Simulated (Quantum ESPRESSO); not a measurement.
# Density of states and valence spectrum of Sc₂CCl₂ monolayer

Sc₂CCl₂ monolayer, a = 3.335 Å in the plane. Computed with LDA in Quantum ESPRESSO (a plane-wave cutoff of 544 eV and 12 × 12 × 1 k-points). Each shell's density of states is weighted with its atomic cross section and broadened (Gaussian of 0.6 eV, Lorentzian of 0.2 eV). Atoms further below the surface count less.

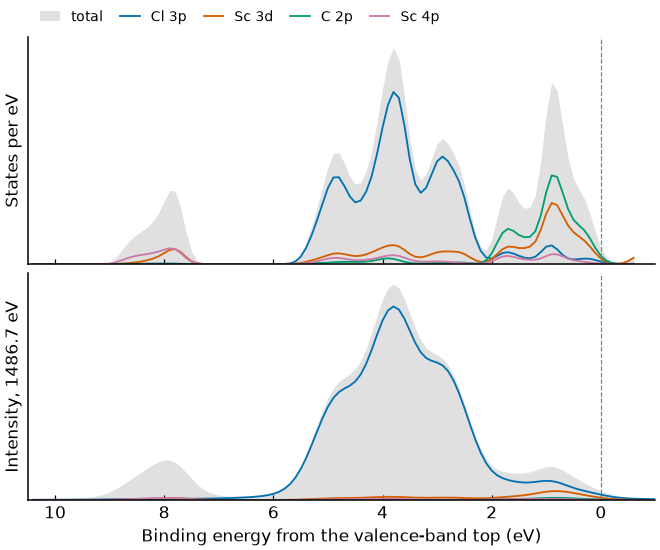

Of the filled states in the plot 52 % are Cl 3p, but they give 81 % of the intensity that these states yield at 1486.7 eV, since their cross section per electron is the larger one. In the plot the spectrum peaks at 0.9 eV (Cl 3p, 56 %), 3.8 eV (Cl 3p, 90 %) and 8.0 eV (C 2s, 76 %). Other strong lines lie outside the plot: Cl 3s at 15.1 eV and Sc 3p at 26.5 eV.

Kohn–Sham levels stand in for ionisation energies here, which is an approximation.

Wall times in the study that this comes from, which may hold more runs than are used here (LDA, Sc2CCl2, 5 atoms, k-mesh 12×12×1, cutoff 544.2 eV), all on 8 MPI ranks of Arm Neoverse V2, shared host:

| program | run | wall time |
| --- | --- | --- |
| Quantum ESPRESSO's pw.x | SCF | 17 s |
| Quantum ESPRESSO's projwfc.x | projections | 1.1 s |

Each time is that of one step. Some steps read the files of earlier runs, which need not all be listed here.

[This study's Quantum ESPRESSO runs used version 7.5.]
